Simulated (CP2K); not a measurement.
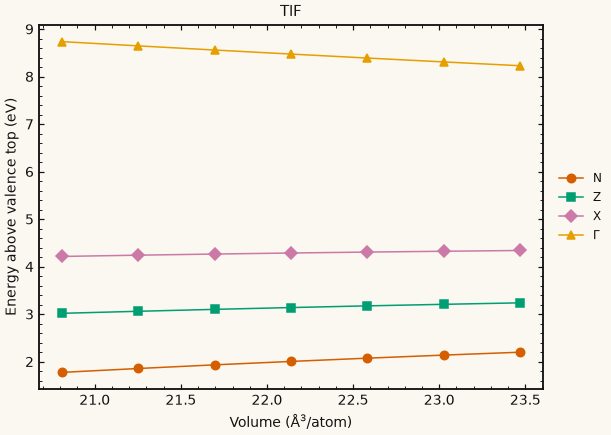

Lowest conduction level at each named k point, counted from the valence-band top at N. In reduced coordinates of the cell that was run, N is (0, 0.5, 0), Z is (0.5, 0.5, −0.5) and X is (0, 0, 0.5).

System: TlF, space group I4/mmm (No. 139), 2 atoms in the primitive cell. The cell is scaled at fixed shape and fractional positions. At 22.14 Å³/atom, a = 3.804 Å, c = 6.120 Å (tetragonal axes). CP2K; PBE, POTENTIAL_UZH Tl GTH-PBE-q13, F GTH-PBE-q7; TZVP-MOLOPT-PBE-GTH basis, no spin polarisation, no spin-orbit coupling, 10×10×10 k mesh.

Question: How does each level move from 20.81 Å³/atom to 23.47 Å³/atom?

Answer: N rises by 0.43 eV, Z rises by 0.22 eV, X rises by 0.13 eV and Γ falls by 0.51 eV.

Question: Which of these conduction levels is lowest, and does that change?

Answer: The lowest is the one at N, over the whole range, so among these points the gap stays direct.

Question: What are the deformation potentials dE/d ln V?

Answer: Straight lines against ln V have slopes of +3.5 eV at N, +1.8 eV at Z, +1.0 eV at X and −4.2 eV at Γ.

The values:
| volume | N (eV) | Z (eV) | X (eV) | Γ (eV) |
| --- | --- | --- | --- | --- |
| 20.81 Å³/atom | 1.77 | 3.02 | 4.21 | 8.74 |
| 21.25 Å³/atom | 1.86 | 3.06 | 4.24 | 8.65 |
| 21.70 Å³/atom | 1.93 | 3.10 | 4.26 | 8.56 |
| 22.14 Å³/atom | 2.00 | 3.14 | 4.29 | 8.47 |
| 22.58 Å³/atom | 2.07 | 3.17 | 4.31 | 8.39 |
| 23.03 Å³/atom | 2.14 | 3.21 | 4.32 | 8.31 |
| 23.47 Å³/atom | 2.20 | 3.24 | 4.34 | 8.23 |

The basis of atomic orbitals isn't converged, which shifts gaps and empty levels. Spin-orbit coupling is left out, which matters for Tl.

Timing: 7 timed runs behind this (PBE single point; inputs of 2 atoms) took 51 to 95 s of wall time each (median 66 s), on one thread of Arm Neoverse V2. Launch command of the longest: `OMP_NUM_THREADS=1 cp2k.psmp -i tlf_scf.inp -o tlf_scf.out`. The hosts were shared with other jobs, which can slow a run.
